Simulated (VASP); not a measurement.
# Gap, carriers and strain in AlN, part 7 of 9

Aim: the gap of AlN, the masses at its band edges and their response to strain. The start is a cell from a database of measured crystal structures.

VASP 6.6.1, plane waves and PAW; the level of theory is named at each step.

So far, least gap on mesh and path (eV): step 3 (bands on a dense mesh) 4.22; step 6 (k-mesh 10×10×6, points per path segment 16) 4.22; step 8 (k-mesh 10×10×6, points per path segment 16, strain hydrostatic …) 4.35; step 12 (k-mesh 10×10×6, points per path segment 16, strain along x -0.5 …) 4.27.

The database entry behind the starting cell differs from later determinations by our own check (inner coordinate u about 0.002 short), so it need not match the best structure at ambient conditions.

### 15. Strained cell, atoms relaxed

Level of this step: LDA; plane waves and PAW (Al, N) (VASP).

INCAR

```
SYSTEM = AlN
PREC = Accurate
ENCUT = 520
EDIFF = 1E-06
NELM = 100
ISMEAR = 0
SIGMA = 0.02
LREAL = .FALSE.
ALGO = Normal
GGA = CA
NBANDS = 14
LORBIT = 11
LWAVE = .FALSE.
LCHARG = .FALSE.
KPAR = 4
IBRION = 2
NSW = 30
ISIF = 2
EDIFFG = -0.003
```

POSCAR

```
AlN
1.0
    3.1130000000      0.0000000000      0.0000000000
   -1.5565000000      2.6824573150      0.0000000000
    0.0000000000      0.0000000000      4.9810000000
Al N
2 2
Direct
    0.3333330000      0.6666670000      0.9990641187
    0.6666670000      0.3333330000      0.4990641187
    0.3333330000      0.6666670000      0.3809358813
    0.6666670000      0.3333330000      0.8809358813
```

KPOINTS

```
Automatic mesh
0
Gamma
10 10 6
0 0 0
```

The projector-augmented-wave data sets are Al and N (LDA family, release 64).

On the command line:

```sh
mpirun -np 4 vasp_std
```

The log of the run:

```text
[... set-up lines as in an earlier step ...]
 entering main loop
       N       E                     dE             d eps       ncg     rms          rms(c)
DAV:   1     0.417005819130E+02    0.41701E+02   -0.74845E+03  3472   0.102E+03
DAV:   2    -0.343327436690E+02   -0.76033E+02   -0.69274E+02  4780   0.193E+02
DAV:   3    -0.378795630809E+02   -0.35468E+01   -0.35312E+01  4684   0.432E+01
DAV:   4    -0.379004327365E+02   -0.20870E-01   -0.20867E-01  3910   0.402E+00
[...]
DAV:  10    -0.328349081400E+02   -0.18573E-03   -0.91325E-04  3946   0.203E-01    0.114E-01
DAV:  11    -0.328348508892E+02    0.57251E-04   -0.11854E-04  4384   0.869E-02    0.213E-02
DAV:  12    -0.328348503641E+02    0.52511E-06   -0.22445E-06  3932   0.119E-02
   1 F= -.32834850E+02 E0= -.32834850E+02  d E =-.328349E+02
[... from here on, the cycles between the ionic steps are left out ...]
   2 F= -.32835046E+02 E0= -.32835046E+02  d E =-.195987E-03
   3 F= -.32835073E+02 E0= -.32835073E+02  d E =-.222485E-03
   4 F= -.32835073E+02 E0= -.32835073E+02  d E =-.222392E-03
   5 F= -.32835075E+02 E0= -.32835075E+02  d E =-.238032E-05
   6 F= -.32835075E+02 E0= -.32835075E+02  d E =-.269323E-05
   7 F= -.32835077E+02 E0= -.32835077E+02  d E =-.190161E-05
 trial-energy change:   -0.000002  1 .order   -0.000002   -0.000002   -0.000001
 step:   2.2227(harm=  2.2227)  dis= 0.00046  next Energy=   -32.835078 (dE=-0.253E-05)
 reached required accuracy - stopping structural energy minimisation
```

Wall time 59 s (4 MPI ranks of AMD EPYC 7R43, shared host); peak memory 0.58 GiB.

From OUTCAR (step 15):

```text
  Total       -0.9474602     -0.6154410     -0.8602492      0.0000000      0.0000000      0.0000000
  in kB      -36.4958155    -23.7065609    -33.1364809      0.0000000      0.0000000      0.0000000
  external PRESSURE =     -31.1129524 kB  Pullay stress =       0.0000000 kB

 POSITION                                       TOTAL-FORCE (eV/Angst)
 -----------------------------------------------------------------------------------
     -0.00000      1.78724      4.97744         0.000000      0.000308     -0.001182
      1.55650      0.89522      2.48694        -0.000000     -0.000308     -0.001182
     -0.00000      1.78605      1.89634         0.000000     -0.002294      0.001182
      1.55650      0.89640      4.38684        -0.000000      0.002294      0.001182
 -----------------------------------------------------------------------------------
    total drift:                               -0.001013      0.000591      0.000467

  FREE ENERGIE OF THE ION-ELECTRON SYSTEM (eV)
  ---------------------------------------------------
  free  energy   TOTEN  =       -32.8350773509 eV

  energy  without entropy=      -32.8350773509  energy(sigma->0) =      -32.83507735

[... 2 parts as in an earlier step ...]

[... 2 further parts left out ...]
[key lines of the parts left out:]
E-fermi :   6.0860
```

### 16. Bands of the strained cell

Edit INCAR of step 15 so:

```diff
@@ -10,3 +10,3 @@
 GGA = CA
-NBANDS = 14
+NBANDS = 22
 LORBIT = 11
@@ -15,5 +15,2 @@
 KPAR = 4
-IBRION = 2
-NSW = 30
 ISIF = 2
-EDIFFG = -0.003
```

POSCAR

```
AlN
1.0
    3.1130000000      0.0000000000      0.0000000000
   -1.5565000000      2.6824573150      0.0000000000
    0.0000000000      0.0000000000      4.9810000000
Al N
2 2
Direct
    0.3331338901      0.6662687802      0.9992859908
    0.6668661099      0.3337312198      0.4992859908
    0.3329131506      0.6658273011      0.3807140092
    0.6670868494      0.3341726989      0.8807140092
```

KPOINTS is that of step 15.

KPOINTS_OPT

```
Line mode
16
Line-mode
Reciprocal
  0.00000000   0.00000000   0.00000000 GAMMA
  0.66834593  -0.33417296   0.00000000 X

  0.66834593  -0.33417296   0.00000000 X
  0.50000000   0.00000000   0.00000000 S

  0.50000000   0.00000000   0.00000000 S
  0.50000000   0.00000000   0.50000000 R

  0.50000000   0.00000000   0.50000000 R
  0.66834593  -0.33417296   0.50000000 A

  0.66834593  -0.33417296   0.50000000 A
  0.00000000   0.00000000   0.50000000 Z

  0.00000000   0.00000000   0.50000000 Z
  0.00000000   0.00000000   0.00000000 GAMMA

  0.00000000   0.00000000   0.00000000 GAMMA
  0.00000000   0.50000000   0.00000000 Y

  0.00000000   0.50000000   0.00000000 Y
  0.33165407   0.33417296   0.00000000 X1

  0.33165407   0.33417296   0.00000000 X1
  0.33165407   0.33417296   0.50000000 A1

  0.33165407   0.33417296   0.50000000 A1
  0.00000000   0.50000000   0.50000000 T

  0.00000000   0.50000000   0.50000000 T
  0.00000000   0.50000000   0.00000000 Y

  0.00000000   0.00000000   0.50000000 Z
  0.00000000   0.50000000   0.50000000 T
```

On the command line:

```sh
mpirun -np 4 vasp_std
```

The log of the run:

```text
[... set-up lines as in an earlier step ...]
 entering main loop
       N       E                     dE             d eps       ncg     rms          rms(c)
DAV:   1     0.324001963219E+02    0.32400E+02   -0.69340E+03  5456   0.653E+02
DAV:   2    -0.352324553792E+02   -0.67633E+02   -0.63477E+02  6768   0.149E+02
DAV:   3    -0.378876459828E+02   -0.26552E+01   -0.26390E+01  6934   0.270E+01
DAV:   4    -0.379007343265E+02   -0.13088E-01   -0.13087E-01  6218   0.223E+00
[...]
DAV:  10    -0.328351649150E+02   -0.20845E-03   -0.81620E-04  5972   0.148E-01    0.161E-01
DAV:  11    -0.328350783020E+02    0.86613E-04   -0.11465E-04  6596   0.643E-02    0.267E-02
DAV:  12    -0.328350774724E+02    0.82953E-06   -0.20802E-06  6240   0.836E-03
   1 F= -.32835077E+02 E0= -.32835077E+02  d E =-.167719E-17
 Start KPOINTS_OPT (optional k-point list driver)
k-point batch [1-124\192]
       N       E                     dE             ncg
DAV:   1     0.920722603988E+04   -0.50674E+05     5456
DAV:   2     0.178377568950E+04   -0.74235E+04     6846
DAV:   3     0.149316937879E+04   -0.29061E+03     6846
DAV:   4     0.149173092417E+04   -0.14385E+01     6290
DAV:   5     0.149171622205E+04   -0.14702E-01     6706
DAV:   6     0.149171600339E+04   -0.21866E-03     6162
DAV:   7     0.149171600008E+04   -0.33165E-05     5694
DAV:   8     0.149171599968E+04   -0.40051E-06     4312
k-point batch [125-192\192]
       N       E                     dE             ncg
DAV:   1     0.239501979344E+05   -0.37074E+05     2992
DAV:   2     0.199957820479E+05   -0.39544E+04     3814
DAV:   3     0.198458117802E+05   -0.14997E+03     3754
DAV:   4     0.198450546088E+05   -0.75717E+00     3442
DAV:   5     0.198450468558E+05   -0.77530E-02     3670
DAV:   6     0.198450467413E+05   -0.11450E-03     3364
DAV:   7     0.198450467396E+05   -0.17031E-05     3092
DAV:   8     0.198450467394E+05   -0.20835E-06     2336
```

It took 66 s on 4 MPI ranks; peak memory 0.89 GiB; 4.3 min of CPU time.

OUTCAR, selected parts (step 16):

```text
  Total       -0.9532839     -0.6226685     -0.8681141      0.0000000      0.0000000      0.0000000
  in kB      -36.7201406    -23.9849611    -33.4394336      0.0000000      0.0000000      0.0000000
  external PRESSURE =     -31.3815118 kB  Pullay stress =       0.0000000 kB

 POSITION                                       TOTAL-FORCE (eV/Angst)
 -----------------------------------------------------------------------------------
     -0.00000      1.78724      4.97744         0.000000      0.000488     -0.001052
      1.55650      0.89522      2.48694         0.000000     -0.000488     -0.001052
     -0.00000      1.78605      1.89634        -0.000000     -0.002092      0.001052
      1.55650      0.89640      4.38684         0.000000      0.002092      0.001052
 -----------------------------------------------------------------------------------
    total drift:                               -0.001013      0.000591      0.000236

  FREE ENERGIE OF THE ION-ELECTRON SYSTEM (eV)
  ---------------------------------------------------
  free  energy   TOTEN  =       -32.8350774724 eV

  energy  without entropy=      -32.8350774724  energy(sigma->0) =      -32.83507747

[... 2 parts as in an earlier step ...]

[... 1 further part left out ...]
[key lines of the parts left out:]
E-fermi :   6.0302
```

The run ends at a pressure of -3.14 GPa, with forces up to 0.0023 eV/Å.

### 17. Strained cell, atoms relaxed

Edit INCAR of step 16 so:

```diff
@@ -10,3 +10,3 @@
 GGA = CA
-NBANDS = 22
+NBANDS = 14
 LORBIT = 11
@@ -15,2 +15,5 @@
 KPAR = 4
+IBRION = 2
+NSW = 30
 ISIF = 2
+EDIFFG = -0.003
```

POSCAR

```
AlN
1.0
    3.1130000000      0.0000000000      0.0000000000
   -1.5565000000      2.7094166850      0.0000000000
    0.0000000000      0.0000000000      4.9810000000
Al N
2 2
Direct
    0.3333330000      0.6666670000      0.9990641187
    0.6666670000      0.3333330000      0.4990641187
    0.3333330000      0.6666670000      0.3809358813
    0.6666670000      0.3333330000      0.8809358813
```

KPOINTS is that of step 16.

On the command line:

```sh
mpirun -np 4 vasp_std
```

The log of the run:

```text
[... set-up lines as in an earlier step ...]
 entering main loop
       N       E                     dE             d eps       ncg     rms          rms(c)
DAV:   1     0.416833593646E+02    0.41683E+02   -0.74370E+03  3472   0.102E+03
DAV:   2    -0.342340925303E+02   -0.75917E+02   -0.69338E+02  4798   0.192E+02
DAV:   3    -0.378243357238E+02   -0.35902E+01   -0.35738E+01  4696   0.436E+01
DAV:   4    -0.378457883029E+02   -0.21453E-01   -0.21450E-01  3850   0.408E+00
[...]
DAV:  10    -0.328239940421E+02   -0.18248E-03   -0.86858E-04  3982   0.201E-01    0.114E-01
DAV:  11    -0.328239369311E+02    0.57111E-04   -0.12057E-04  4336   0.869E-02    0.217E-02
DAV:  12    -0.328239364558E+02    0.47535E-06   -0.23091E-06  3968   0.119E-02
   1 F= -.32823936E+02 E0= -.32823936E+02  d E =-.328239E+02
[... from here on, the cycles between the ionic steps are left out ...]
   2 F= -.32824123E+02 E0= -.32824123E+02  d E =-.186214E-03
   3 F= -.32824137E+02 E0= -.32824137E+02  d E =-.200844E-03
   4 F= -.32824137E+02 E0= -.32824137E+02  d E =-.200820E-03
   5 F= -.32824139E+02 E0= -.32824139E+02  d E =-.216958E-05
   6 F= -.32824140E+02 E0= -.32824140E+02  d E =-.278703E-05
   7 F= -.32824142E+02 E0= -.32824142E+02  d E =-.169974E-05
 trial-energy change:   -0.000002  1 .order   -0.000002   -0.000002   -0.000001
 step:   2.2070(harm=  2.2070)  dis= 0.00041  next Energy=   -32.824142 (dE=-0.230E-05)
 reached required accuracy - stopping structural energy minimisation
```

Elapsed: 61 s, on 4 MPI ranks; peak memory 0.56 GiB.

OUTCAR, selected parts (step 17):

```text
  Total       -1.2831340     -1.6191329     -1.1311869      0.0000000      0.0000000      0.0000000
  in kB      -48.9340461    -61.7478169    -43.1393371      0.0000000      0.0000000      0.0000000
  external PRESSURE =     -51.2737334 kB  Pullay stress =       0.0000000 kB

 POSITION                                       TOTAL-FORCE (eV/Angst)
 -----------------------------------------------------------------------------------
     -0.00000      1.80726      4.97525         0.000000     -0.000213      0.001185
      1.55650      0.90216      2.48475         0.000000      0.000213      0.001185
     -0.00000      1.80853      1.89853        -0.000000      0.001856     -0.001185
      1.55650      0.90089      4.38903         0.000000     -0.001856     -0.001185
 -----------------------------------------------------------------------------------
    total drift:                               -0.001015      0.000593      0.000197

  FREE ENERGIE OF THE ION-ELECTRON SYSTEM (eV)
  ---------------------------------------------------
  free  energy   TOTEN  =       -32.8241417623 eV

  energy  without entropy=      -32.8241417623  energy(sigma->0) =      -32.82414176

[... 2 parts as in an earlier step ...]

[... 2 further parts left out ...]
[key lines of the parts left out:]
E-fermi :   5.9779
```

### 18. Bands of the strained cell

Edit INCAR of step 17 so:

```diff
@@ -10,3 +10,3 @@
 GGA = CA
-NBANDS = 14
+NBANDS = 22
 LORBIT = 11
@@ -15,5 +15,2 @@
 KPAR = 4
-IBRION = 2
-NSW = 30
 ISIF = 2
-EDIFFG = -0.003
```

POSCAR

```
AlN
1.0
    3.1130000000      0.0000000000      0.0000000000
   -1.5565000000      2.7094166850      0.0000000000
    0.0000000000      0.0000000000      4.9810000000
Al N
2 2
Direct
    0.3335139987      0.6670289975      0.9988460377
    0.6664860013      0.3329710025      0.4988460377
    0.3337486571      0.6674983141      0.3811539623
    0.6662513429      0.3325016859      0.8811539623
```

KPOINTS is that of step 17.

KPOINTS_OPT

```
Line mode
16
Line-mode
Reciprocal
  0.00000000   0.00000000   0.00000000 GAMMA
 -0.66501243   0.33250621   0.00000000 X

 -0.66501243   0.33250621   0.00000000 X
 -0.50000000   0.00000000   0.00000000 S

 -0.50000000   0.00000000   0.00000000 S
 -0.50000000   0.00000000   0.50000000 R

 -0.50000000   0.00000000   0.50000000 R
 -0.66501243   0.33250621   0.50000000 A

 -0.66501243   0.33250621   0.50000000 A
  0.00000000   0.00000000   0.50000000 Z

  0.00000000   0.00000000   0.50000000 Z
  0.00000000   0.00000000   0.00000000 GAMMA

  0.00000000   0.00000000   0.00000000 GAMMA
  0.00000000  -0.50000000   0.00000000 Y

  0.00000000  -0.50000000   0.00000000 Y
 -0.33498757  -0.33250621   0.00000000 X1

 -0.33498757  -0.33250621   0.00000000 X1
 -0.33498757  -0.33250621   0.50000000 A1

 -0.33498757  -0.33250621   0.50000000 A1
  0.00000000  -0.50000000   0.50000000 T

  0.00000000  -0.50000000   0.50000000 T
  0.00000000  -0.50000000   0.00000000 Y

  0.00000000   0.00000000   0.50000000 Z
  0.00000000  -0.50000000   0.50000000 T
```

On the command line:

```sh
mpirun -np 4 vasp_std
```

The log of the run:

```text
[... set-up lines as in an earlier step ...]
 entering main loop
       N       E                     dE             d eps       ncg     rms          rms(c)
DAV:   1     0.308344025153E+02    0.30834E+02   -0.68957E+03  5456   0.650E+02
DAV:   2    -0.352477144166E+02   -0.66082E+02   -0.62110E+02  6714   0.147E+02
DAV:   3    -0.378328343023E+02   -0.25851E+01   -0.25695E+01  6926   0.267E+01
DAV:   4    -0.378454471670E+02   -0.12613E-01   -0.12612E-01  6266   0.219E+00
[...]
DAV:  10    -0.328242339854E+02   -0.21647E-03   -0.83723E-04  5978   0.150E-01    0.168E-01
DAV:  11    -0.328241427592E+02    0.91226E-04   -0.11952E-04  6566   0.655E-02    0.278E-02
DAV:  12    -0.328241418776E+02    0.88155E-06   -0.21368E-06  6286   0.842E-03
   1 F= -.32824142E+02 E0= -.32824142E+02  d E =-.498937E-15
 Start KPOINTS_OPT (optional k-point list driver)
k-point batch [1-124\192]
       N       E                     dE             ncg
DAV:   1     0.904890158237E+04   -0.49271E+05     5456
DAV:   2     0.164405023005E+04   -0.74049E+04     6974
DAV:   3     0.134431796209E+04   -0.29973E+03     6856
DAV:   4     0.134281744423E+04   -0.15005E+01     6164
DAV:   5     0.134280213016E+04   -0.15314E-01     6722
DAV:   6     0.134280190098E+04   -0.22917E-03     6228
DAV:   7     0.134280189750E+04   -0.34856E-05     5684
DAV:   8     0.134280189706E+04   -0.43875E-06     4392
k-point batch [125-192\192]
       N       E                     dE             ncg
DAV:   1     0.234511426922E+05   -0.36708E+05     2992
DAV:   2     0.194921418686E+05   -0.39590E+04     3850
DAV:   3     0.193416255635E+05   -0.15052E+03     3786
DAV:   4     0.193408530210E+05   -0.77254E+00     3436
DAV:   5     0.193408450381E+05   -0.79828E-02     3700
DAV:   6     0.193408449186E+05   -0.11952E-03     3352
DAV:   7     0.193408449168E+05   -0.18042E-05     3094
DAV:   8     0.193408449166E+05   -0.21996E-06     2318
```

Elapsed: 68 s, on 4 MPI ranks; peak memory 0.88 GiB; 4.5 min of CPU time.

From OUTCAR (step 18):

```text
  Total       -1.2917946     -1.6257551     -1.1377006      0.0000000      0.0000000      0.0000000
  in kB      -49.2643294    -62.0003630    -43.3877487      0.0000000      0.0000000      0.0000000
  external PRESSURE =     -51.5508137 kB  Pullay stress =       0.0000000 kB

 POSITION                                       TOTAL-FORCE (eV/Angst)
 -----------------------------------------------------------------------------------
     -0.00000      1.80726      4.97525         0.000000     -0.000435      0.001084
      1.55650      0.90216      2.48475         0.000000      0.000435      0.001084
     -0.00000      1.80853      1.89853        -0.000000      0.001549     -0.001084
      1.55650      0.90089      4.38903         0.000000     -0.001549     -0.001084
 -----------------------------------------------------------------------------------
    total drift:                               -0.001015      0.000592      0.000389

  FREE ENERGIE OF THE ION-ELECTRON SYSTEM (eV)
  ---------------------------------------------------
  free  energy   TOTEN  =       -32.8241418776 eV

  energy  without entropy=      -32.8241418776  energy(sigma->0) =      -32.82414188

[... 2 parts as in an earlier step ...]

[... 1 further part left out ...]
[key lines of the parts left out:]
E-fermi :   5.9534
```

The electronic bands at the labelled points (eV, zero at the valence-band top; v1 is the highest filled band, c1 the lowest empty one):

| point | v4 | v3 | v2 | v1 | c1 | c2 | c3 | c4 |
| --- | --- | --- | --- | --- | --- | --- | --- | --- |
| Γ | -0.88 | -0.26 | -0.22 | 0.00 | 4.16 | 6.44 | 10.43 | 10.81 |
| X | -3.83 | -2.48 | -2.42 | -2.41 | 4.90 | 8.17 | 9.47 | 9.48 |
| S | -3.38 | -2.16 | -1.80 | -0.73 | 5.58 | 5.66 | 7.99 | 10.08 |
| R | -1.52 | -1.52 | -1.38 | -1.38 | 5.16 | 5.16 | 9.01 | 9.01 |
| A | -3.91 | -3.91 | -0.81 | -0.81 | 7.26 | 7.26 | 7.65 | 7.65 |
| Z | -0.60 | -0.60 | -0.56 | -0.56 | 6.34 | 6.34 | 10.09 | 10.09 |
| Γ | -0.88 | -0.26 | -0.22 | 0.00 | 4.16 | 6.44 | 10.43 | 10.81 |
| Y | -3.39 | -2.10 | -1.82 | -0.69 | 5.65 | 5.69 | 8.04 | 10.06 |
| X1 | -3.83 | -2.48 | -2.42 | -2.41 | 4.90 | 8.17 | 9.47 | 9.48 |
| A1 | -3.91 | -3.91 | -0.81 | -0.81 | 7.26 | 7.26 | 7.65 | 7.65 |
| T | -1.47 | -1.47 | -1.38 | -1.38 | 5.17 | 5.17 | 9.04 | 9.04 |
| Y | -3.39 | -2.10 | -1.82 | -0.69 | 5.65 | 5.69 | 8.04 | 10.06 |
| jump to Z | -0.60 | -0.60 | -0.56 | -0.56 | 6.34 | 6.34 | 10.09 | 10.09 |
| T | -1.47 | -1.47 | -1.38 | -1.38 | 5.17 | 5.17 | 9.04 | 9.04 |

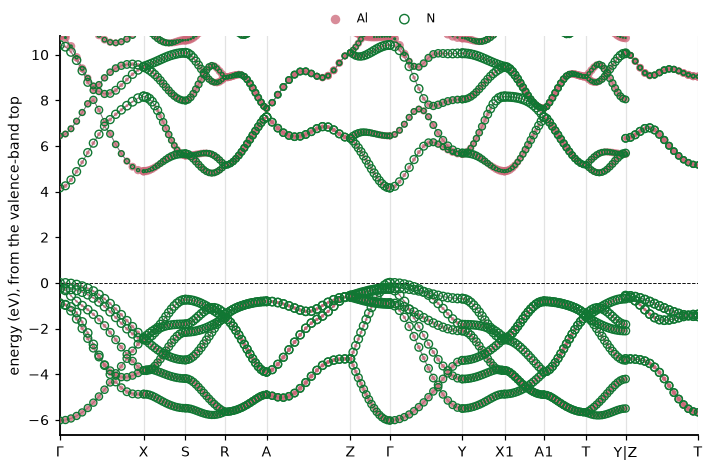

Electronic bands along the path; dots are coloured as in the legend, and their area grows with the weight.

Between step 6 and this run (strain along y 0.5 %) the value for the least gap on mesh and path moves from 4.22 eV to 4.16 eV.

(Continued in part 8 of 9.)

[Lines on the potential files, build, host, timing and source positions are cut from VASP's logs without a mark.]

[Logs are printed without paths, hosts, clocks, repeated set-up lines and the standing remarks that a program may print on its own settings, such as how far it seeks lower states.]

[Hosts, paths, dates, database ids (printed as entryN), source tags and the programs' standing remarks are cut or masked in the printed files.]

[In band tables of VASP the shares of atoms and orbitals are scaled to a sum of 1 inside the atoms' spheres.]
